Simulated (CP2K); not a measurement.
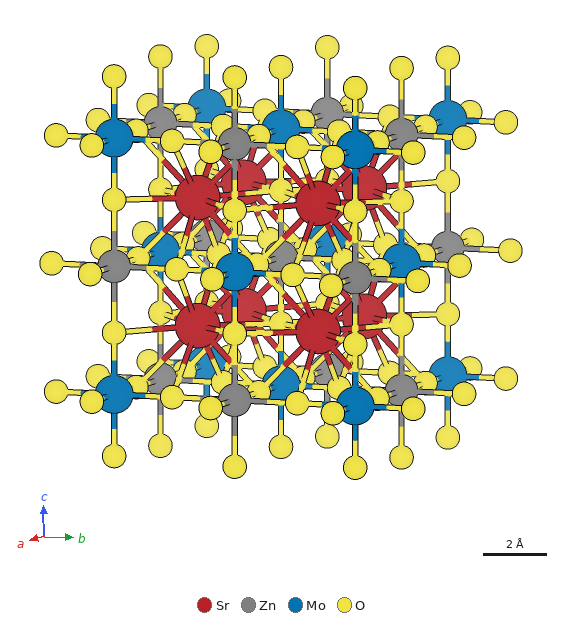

*The structure as given in the input (ball-and-stick view of the cell 4 times as large as that of the calculation, set on its symmetry axes, seen slightly off an axis; bonded neighbours outside the cell are drawn too). An atom can appear more than once, as a periodic image.*

## Single-point calculation, with input and output: Sr2ZnMoO6

The run: single-point calculation of Sr2ZnMoO6 (10 atoms in the cell). Method and program: DFT, PBE, Gaussian and plane waves, basis DZVP-MOLOPT-SR-GTH, GTH potentials (CP2K 2026.2).

The structure derives from an entry of the Crystallography Open Database. The geometry comes from this level: r2SCAN (a point of a series of volumes). It belongs to a series of runs on one base structure; here: volume +12%.

The input
```
&GLOBAL
 PROJECT run
 RUN_TYPE ENERGY_FORCE
 PRINT_LEVEL LOW
&END GLOBAL
&FORCE_EVAL
 METHOD QS
 STRESS_TENSOR ANALYTICAL
 &DFT
  BASIS_SET_FILE_NAME BASIS_MOLOPT
  POTENTIAL_FILE_NAME GTH_POTENTIALS
  &QS
   EXTRAPOLATION USE_GUESS
  &END QS
  &MGRID
   CUTOFF 500
   REL_CUTOFF 50
  &END MGRID
  &XC
   &XC_FUNCTIONAL PBE
   &END XC_FUNCTIONAL
  &END XC
  &KPOINTS
   SCHEME MONKHORST-PACK 5 5 5
   SYMMETRY F
   FULL_GRID F
  &END KPOINTS
  &SCF
   ADDED_MOS 16
   EPS_SCF 1e-6
   MAX_SCF 80
   &DIAGONALIZATION
   &END DIAGONALIZATION
   &MIXING
    METHOD BROYDEN_MIXING
    ALPHA 0.3
   &END MIXING
   &SMEAR
    METHOD FERMI_DIRAC
    ELECTRONIC_TEMPERATURE [K] 232
   &END SMEAR
   &PRINT
    &ITERATION_INFO
    &END ITERATION_INFO
   &END PRINT
  &END SCF
 &END DFT
 &SUBSYS
  &CELL
   A 5.82126042 0.00000000 0.00000000
   B 2.91063021 5.04135940 0.00000000
   C 2.91063021 1.68045313 4.75303923
  &END CELL
  &COORD
   SCALED
   Sr 0.25000000 0.25000000 0.25000000
   Sr 0.75000000 0.75000000 0.75000000
   Zn 0.50000000 0.50000000 0.50000000
   Mo -0.00000000 0.00000000 -0.00000000
   O 0.75936017 0.24063983 0.24063983
   O 0.24063983 0.75936017 0.24063983
   O 0.24063983 0.75936017 0.75936017
   O 0.75936017 0.24063983 0.75936017
   O 0.24063983 0.24063983 0.75936017
   O 0.75936017 0.75936017 0.24063983
  &END COORD
  &KIND Sr
   BASIS_SET DZVP-MOLOPT-SR-GTH
   POTENTIAL GTH-PBE
  &END KIND
  &KIND Zn
   BASIS_SET DZVP-MOLOPT-SR-GTH
   POTENTIAL GTH-PBE
  &END KIND
  &KIND Mo
   BASIS_SET DZVP-MOLOPT-SR-GTH
   POTENTIAL GTH-PBE
  &END KIND
  &KIND O
   BASIS_SET DZVP-MOLOPT-SR-GTH
   POTENTIAL GTH-PBE
  &END KIND
 &END SUBSYS
 &PRINT
  &STRESS_TENSOR
  &END STRESS_TENSOR
  &FORCES
  &END FORCES
 &END PRINT
&END FORCE_EVAL
```

Command:
```bash
cp2k.psmp -i run.inp
```

The program's output
```
s5co_c

 CP2K| version string:                                       CP2K version 2026.2
 CP2K|            -lib tblite libvori libbqb
 CP2K| Input file name                                                   run.inp

 GLOBAL| Force Environment number                                              1
 GLOBAL| Cholesky decomposition library                                ScaLAPACK
 GLOBAL| Direct generalized diagonalization requested                          F
 GLOBAL| Matrix multiplication library                                 ScaLAPACK

 GENERATE|  Preliminary Number of Bonds generated:                             0
 GENERATE|  Achieved consistency in connectivity generation.

 *******************************************************************************
 *******************************************************************************
 **                                                                           **
 **     #####                         ##              ##                      **
 **    ##   ##            ##          ##              ##                      **
 **   ##     ##                       ##            ######                    **
 **   ##     ##  ##   ##  ##   #####  ##  ##   ####   ##    #####    #####    **
 **   ##     ##  ##   ##  ##  ##      ## ##   ##      ##   ##   ##  ##   ##   **
 **   ##  ## ##  ##   ##  ##  ##      ####     ###    ##   ######   ######    **
 **    ##  ###   ##   ##  ##  ##      ## ##      ##   ##   ##       ##        **
 **     #######   #####   ##   #####  ##  ##  ####    ##    #####   ##        **
 **           ##                                                    ##        **
 **                                                                           **
 **                                                ... make the atoms dance   **
 **                                                                           **
 **                      J. Chem. Phys. 152, 194103 (2020)                    **
 **                                                                           **
 *******************************************************************************

 TOTAL NUMBERS AND MAXIMUM NUMBERS

  Total number of            - Atomic kinds:                                   4
                             - Atoms:                                         10
                             - Shell sets:                                    10
                             - Shells:                                        57
                             - Primitive Cartesian functions:                 55
                             - Cartesian basis functions:                    175
                             - Spherical basis functions:                    157

  Maximum angular momentum of- Orbital basis functions:                        3
                             - Local part of the GTH pseudopotential:          2
                             - Non-local part of the GTH pseudopotential:      4

 SCF PARAMETERS         Density guess:                                    ATOMIC
                        --------------------------------------------------------
                        max_scf:                                              80
                        max_scf_history:                                       0
                        max_diis:                                              4
                        --------------------------------------------------------
                        eps_scf:                                        1.00E-06
                        eps_scf_history:                                0.00E+00
                        eps_diis:                                       1.00E-01
                        eps_eigval:                                     1.00E-05
                        --------------------------------------------------------
                        level_shift [a.u.]:                             0.000000
                        added MOs                                        16    0
                        --------------------------------------------------------
                        Mixing method:                            BROYDEN_MIXING
                                                charge density mixing in g-space
                        --------------------------------------------------------
                        Smear method:                                FERMI_DIRAC
                        Electronic temperature [K]:                        232.0
                        Electronic temperature [a.u.]:                  7.35E-04
                        Accuracy threshold:                             1.00E-10
                        --------------------------------------------------------
                        No outer SCF

 Extrapolation method: initial_guess

 Number of electrons:                                                         82
 Number of occupied orbitals:                                                 41
 Number of molecular orbitals:                                                57

 Number of orbital functions:                                                157
 Number of independent orbital functions:                                    157

 SCF WAVEFUNCTION OPTIMIZATION

  ------------------------------------------------------------------------------
     1 NoMix/Diag. 0.30E+00    2.3     1.93622395      -287.0948185993 -2.87E+02
     2 Broy./Diag. 0.30E+00    3.1     0.44835936      -280.6019613228  6.49E+00
     3 Broy./Diag. 0.30E+00    3.2     0.04835172      -287.5532303537 -6.95E+00
     4 Broy./Diag. 0.30E+00    3.2     0.03298140      -287.1439194006  4.09E-01
     5 Broy./Diag. 0.30E+00    3.1     0.03375528      -286.9896554783  1.54E-01
     6 Broy./Diag. 0.30E+00    3.1     0.02066937      -286.7766810362  2.13E-01
     7 Broy./Diag. 0.30E+00    3.2     0.00693640      -286.8160130157 -3.93E-02
     8 Broy./Diag. 0.30E+00    3.2     0.00021280      -286.8271566243 -1.11E-02
     9 Broy./Diag. 0.30E+00    3.2     0.00015813      -286.8325525121 -5.40E-03
    10 Broy./Diag. 0.30E+00    3.2     0.00004605      -286.8333749049 -8.22E-04
    11 Broy./Diag. 0.30E+00    3.2     0.00002384      -286.8327706897  6.04E-04
    12 Broy./Diag. 0.30E+00    3.2     0.00000674      -286.8325088371  2.62E-04
    13 Broy./Diag. 0.30E+00    3.2     0.00000501      -286.8325656815 -5.68E-05
    14 Broy./Diag. 0.30E+00    3.1     0.00000116      -286.8325913272 -2.56E-05
    15 Broy./Diag. 0.30E+00    3.1     0.00000027      -286.8325990644 -7.74E-06

  *** SCF run converged in    15 steps ***

  Electronic density on regular grids:        -81.9999999710        0.0000000290
  Core density on regular grids:               81.9999999955       -0.0000000045
  Total charge density on r-space grids:        0.0000000245
  Total charge density g-space grids:           0.0000000245

  Overlap energy of the core charge distribution:               0.00000000010962
  Self energy of the core charge distribution:               -574.92977549129148
  Core Hamiltonian energy:                                    150.55232707360898
  Hartree energy:                                             184.25883252264219
  Exchange-correlation energy:                                -46.71398316947950
  Electronic entropic energy:                                  -0.00000000000000
  Fermi energy:                                                 0.25169131238639

  Total energy:                                              -286.83259906441020
  Total energy (extrapolated to T->0):                       -286.83259906441020

 ENERGY| Total FORCE_EVAL ( QS ) energy [hartree]           -286.832603988111828

 FORCES| Atomic forces [hartree/bohr]
 FORCES|   Atom     x               y               z               |f|
 FORCES|      1 -2.95064636E-06 -1.74153339E-06 -1.23836590E-06   3.64318578E-06
 FORCES|      2  2.98071089E-06  1.73977087E-06  1.23589061E-06   3.66590584E-06
 FORCES|      3  6.95265625E-09 -3.64143410E-09 -1.99600608E-10   7.85107073E-09
 FORCES|      4 -3.32392119E-11  9.24950630E-10  9.50558175E-10   1.32672505E-09
 FORCES|      5  1.21062795E-05 -1.61875423E-02 -1.14462999E-02   1.98256010E-02
 FORCES|      6 -1.40127301E-02  8.10424745E-03 -1.14463050E-02   1.98255726E-02
 FORCES|      7 -1.21274967E-05  1.61875407E-02  1.14462994E-02   1.98255994E-02
 FORCES|      8  1.40127220E-02 -8.10425429E-03  1.14463118E-02   1.98255736E-02
 FORCES|      9 -1.40127383E-02 -8.09025583E-03  1.14562004E-02   1.98255795E-02
 FORCES|     10  1.40127300E-02  8.09026767E-03 -1.14562058E-02   1.98255815E-02
 FORCES| Sum    -6.17808483E-10 -1.06218569E-09 -8.45196538E-10
 FORCES| Total atomic force                                       1.49140302E-09

 STRESS| Analytical stress tensor [bar]
 STRESS|                        x                   y                   z
 STRESS|      x       -1.04294784510E+05   9.52436817616E+01   6.73625140782E+01
 STRESS|      y        9.52436817616E+01  -1.04404959002E+05   3.88112378970E+01
 STRESS|      z        6.73625140782E+01   3.88112378970E+01  -1.04432446774E+05
 STRESS| 1/3 Trace                                            -1.04377396762E+05
 STRESS| Determinant                                          -1.13715212871E+15

 STRESS| Eigenvectors and eigenvalues of the analytical stress tensor [bar]
 STRESS|                        1                   2                   3
 STRESS| Eigenvalues  -1.04459942980E+05  -1.04459867151E+05  -1.04212380155E+05
 STRESS|      x          -0.543174521912     -0.194513299943      0.816777824682
 STRESS|      y           0.433215043601      0.768377811056      0.471084138424
 STRESS|      z           0.719226087363     -0.609721342601      0.333097162452
```

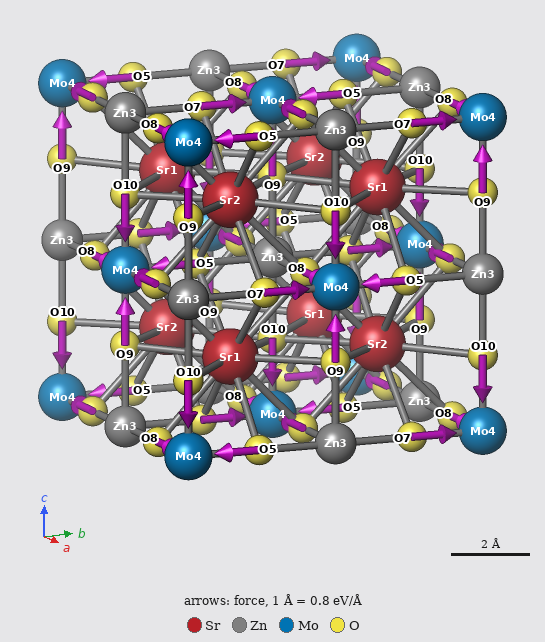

*Forces on the atoms as pink arrows (ball-and-stick view of the cell 4 times as large as that of the calculation, set on its symmetry axes, seen slightly off an axis; atoms are numbered from 1 in the order of the input).*

The largest act on all 6 O atoms (1.02 eV/Å). The geometry is not a stationary point of this energy.

Key numbers

| quantity | value |
| --- | --- |
| outcome | converged |
| space group (tolerance 0.01 Å) | Fm-3m (225) |
| free energy | −7805.1127 eV |
| pressure | −10.44 GPa |
| largest force (length of the vector) | 1.019 eV/Å |
| hardware | 2 threads of Arm Neoverse V2, 24 GiB of memory available, shared host |
| wall time | 54 s (CPU time 95 s) |
| peak memory | 0.68 GiB |

Remarks

The cell is under a tension of 10.4 GPa at this level, so it is not at its equilibrium volume.
